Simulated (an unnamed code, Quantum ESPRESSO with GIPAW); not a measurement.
# 13C and 1H NMR of KHCO2, calculated, part 2 of 2

What would the 13C NMR spectrum of KHCO2 look like, and which site gives which line?

Quantum ESPRESSO with GIPAW; PBEsol.

So far. Step 3 (GIPAW: job nmr): In this run the largest span is that of O (site symmetry m), with principal values -291.8, -102.5 and 195.3 ppm. On H the most shielded direction lies along its short bond to C.

**4. Field gradients**

Level of this step: DFT, PBEsol, plane-wave PAW, default files, scalar-relativistic, field gradients (unnamed code).

2H, 17O and 39K have a quadrupole moment, which couples to the field gradient and broadens the lines. The gradient is a property of the ground-state density and needs no response; it is taken from a second code that counts the whole PAW charge. C_Q = eQV_zz/h, with Q = 0.00285783 barn for 2H, -0.02558 barn for 17O, 0.0603 barn for 39K.

This step: DFT, PBEsol, plane-wave PAW, default files (PAW set soft_2), scalar-relativistic, field gradients (unnamed code), on the same atoms.

input.yaml reads:

```yaml
crystal:
  lattice:
    - [2.965597, -3.475583, 0.0]
    - [2.965597, 3.475583, 0.0]
    - [0.0, 0.0, 7.05183]
  atoms:
    - { symbol: K, position: [0.0, 0.0, 0.0] }
    - { symbol: K, position: [0.0, 0.0, 0.5] }
    - { symbol: O, position: [0.875808212, 0.5044797206, 0.25] }
    - { symbol: O, position: [0.5044797206, 0.875808212, 0.75] }
    - { symbol: O, position: [0.124191788, 0.4955202794, 0.75] }
    - { symbol: O, position: [0.4955202794, 0.124191788, 0.25] }
    - { symbol: C, position: [0.3975843287, 0.6024156713, 0.75] }
    - { symbol: C, position: [0.6024156713, 0.3975843287, 0.25] }
    - { symbol: H, position: [0.5588624867, 0.4411375133, 0.75] }
    - { symbol: H, position: [0.4411375133, 0.5588624867, 0.25] }
kpoints:
  mp_grid: { grid: [4, 4, 3] }
scf:
  occupations: { method: fixed }
hamiltonian:
  xc: pbesol
  pseudopotentials: { kind: paw, frozen_core: stored }
output:
  forces: false
  stress: false
  efg:
    quadrupole_moments_barn: { K: 0.0603, O: -0.02558, H: 0.00285783 }
```

Launch:

```console
> dft run input.yaml --threads 4 --pin off --max-ram 8192MiB --backend cpu --events-out ev --progress --plain --runs-dir out
```

The program printed:

```text
[... set-up, SCF cycles and energies left out ...]
--- PAW observables at the nuclei: V_zz in 10²¹ V/m², potentials from the cell's mean, atoms counted from 1 ---
  atom   1  K  V_zz =    +0.496940   η = 0.4439   by run symmetry: allowed   C_q = +0.7246 MHz
  atom   2  K  V_zz =    +0.496940   η = 0.4439   by run symmetry: allowed   C_q = +0.7246 MHz
  atom   3  O  V_zz =   -12.891433   η = 0.3502   by run symmetry: allowed   C_q = +7.9736 MHz
  atom   4  O  V_zz =   -12.891433   η = 0.3502   by run symmetry: allowed   C_q = +7.9736 MHz
  atom   5  O  V_zz =   -12.891433   η = 0.3502   by run symmetry: allowed   C_q = +7.9736 MHz
  atom   6  O  V_zz =   -12.891433   η = 0.3502   by run symmetry: allowed   C_q = +7.9736 MHz
  atom   7  C  V_zz =    +3.779023   η = 0.4437   by run symmetry: allowed
  atom   8  C  V_zz =    +3.779023   η = 0.4437   by run symmetry: allowed
  atom   9  H  V_zz =    +2.351389   η = 0.0039   by run symmetry: allowed   C_q = +0.1625 MHz
  atom  10  H  V_zz =    +2.351389   η = 0.0039   by run symmetry: allowed   C_q = +0.1625 MHz
[the lines on potentials at the nuclei are left out]
```

It took 5.1 s on 4 threads of Intel Xeon Platinum 8259CL at 2.50GHz (Skylake/Cascade Lake), shared host; peak memory 0.47 GiB; 7.5 s of CPU time.

Among nuclei of half-integer spin the second-order effect is largest for 17O on O (spin 5/2, C_Q 7.97 MHz): at 9.4 T it moves the centre of gravity of the MAS line by -135 ppm from δ_iso, and by a quarter of that at twice the field, by δ_Q = −(3/40)(C_Q/ν0)²(1 + η²/3)[I(I+1) − 3/4]/[I²(2I−1)²] × 10⁶ ppm with ν0 = 54.3 MHz.

**5. NMR parameters by site**

Spectra are read against a reference compound, and shifts rise as shieldings fall. A slope other than one corrects for the functional's tendency to overstate or understate differences of shielding. For ¹H and ⁷Li, with little paramagnetic shielding, slope and scatter come mostly from geometry, vibration and the shape term.

Shifts follow from reference lines fitted to measured solids with this functional and these files. 13C: δ = (162.2 − σ), zero at TMS, fitted to 6 measured values, from C, KHCO3, Li2CO3, MgCO3, Na2CO3 and SiC, with a scatter of 0.77 ppm r.m.s., on σ without the shape term; 1H: δ = (29.71 − σ) / 1.204, zero at TMS, fitted to 11 measured values, from Ca(BH4)2, Ca(OH)2, CsH2PO4, LiBH4, LiH, MgH2, NaH, NaOH and NH4H2PO4, with a scatter of 0.61 ppm r.m.s., with σ taken with the shape term of a sphere (6.6 ppm here). Kinds of site that fitted badly were split off after the misses were seen, so the scatter is that of the points kept.

Covalently bonded atoms count as neighbours within 1.18 times the sum of their radii. Otherwise a cation's neighbours lie within 1.2 times its shortest bond (1.3 for large cations, each anion's radius taken off where they differ), and an anion's are the cations that count it.

```csv
site,atom no.,atoms in cell,surroundings,bonds (Å),δ_iso (ppm),C_Q (MHz),η_Q
K,1,2,KO8,2.86 to 3.03,-,0.72,0.44
O,3,4,bound to CK4,1.27 to 3.03,-,7.97,0.35
C,7,2,CO2H,1.12 to 1.27,173.8,-,-
H,9,2,bound to C,1.121,7.21,0.162,0.00
```

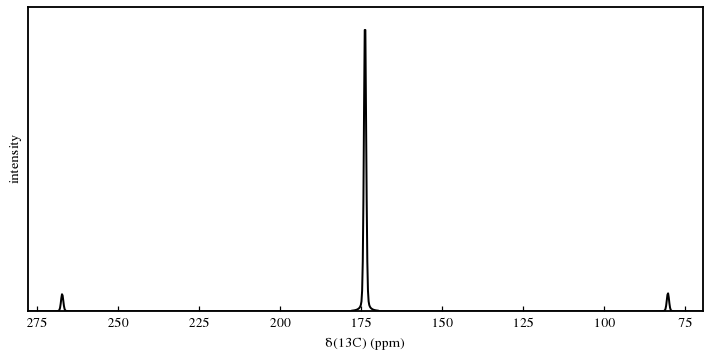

Simulated spectrum: 13C MAS at 20 kHz, 20 T (214.2 MHz), lines broadened by 0.8 ppm; rigid lattice, with dipolar and J couplings left out. Lines over 1.5 % of the strongest (ppm: area): 267.2: 0.06, 173.8: 1.00, 80.4: 0.06. Spinning sidebands lie 93.4 ppm apart.

Simulated spectrum, 1H MAS at 30 kHz, 7.05 T (300.2 MHz), lines broadened by 0.5 ppm; rigid lattice, with dipolar and J couplings left out: a single narrow line at 7.21 ppm.

**6. Other settings and structures**

Each row names what was changed: the structure as given shows what the relaxation did; another cutoff tests the basis.

Changes of σ_iso (ppm) against the run above (PBEsol, cutoffs 55 and 330 Ry, mesh 4×4×3).

```csv
run,f-sum miss,K,O,C,H
structure as given,0.0056,-0.6,-5.9,-2.1,+0.03
cutoffs 70 and 420 Ry,0.0026,+0.7,+0.4,-0.8,+0.03
```

The largest move is -5.9 ppm, on O, from structure as given.

**7. What came out**

* 13C shift: 173.8 ppm
* 1H shift: 7.21 ppm
* 2H size of C_Q: 0.162 MHz
* 17O shielding without shape term: -66.3 ppm
* 17O size of C_Q: 7.97 MHz
* 39K shielding without shape term: 1201.8 ppm
* 39K size of C_Q: 0.72 MHz

In words: 13C has one site (CO2H), with isotropic shift 173.8 ppm. 1H has one site (bound to C), with isotropic shift 7.21 ppm. Going to cutoffs 70 and 420 Ry changes no isotropic shielding by more than 0.76 ppm, so the main run is converged in that respect. A finer mesh was not carried through on these files. Hydrogen's values are less sure: spans of ¹H carry errors of some ppm on PAW files, the bulk susceptibility matters on its narrow scale, and it is treated as a fixed classical nucleus at 0 K. In PBE checks against another PAW code, field gradients made this way came out (cores as stored) 4 to 9 % larger on O (three silicas and corundum) and 6 % smaller on Al (corundum alone). This build of gipaw.x prints that it is not audited and that its numbers are no references by themselves. It also reports spline_ps as false although the input sets it; why was not traced. The field gradients use PAW files made for PBE.

[Banner, clock, file and message-heading lines were taken out of the pw.x and gipaw.x logs.]

[Logs are printed without paths, hosts, clocks, repeated set-up lines and the standing remarks that a program may print on its own settings, such as how far it seeks lower states.]

[Hosts, paths, dates, database ids (printed as entryN), source tags and the programs' standing remarks are cut or masked in the printed files.]

[Where no reference line passes its bar on scatter, no shift is given, so a measured shift of this compound may stand uncompared.]

[This study's Quantum ESPRESSO runs used a patched development version (8.0dev).]
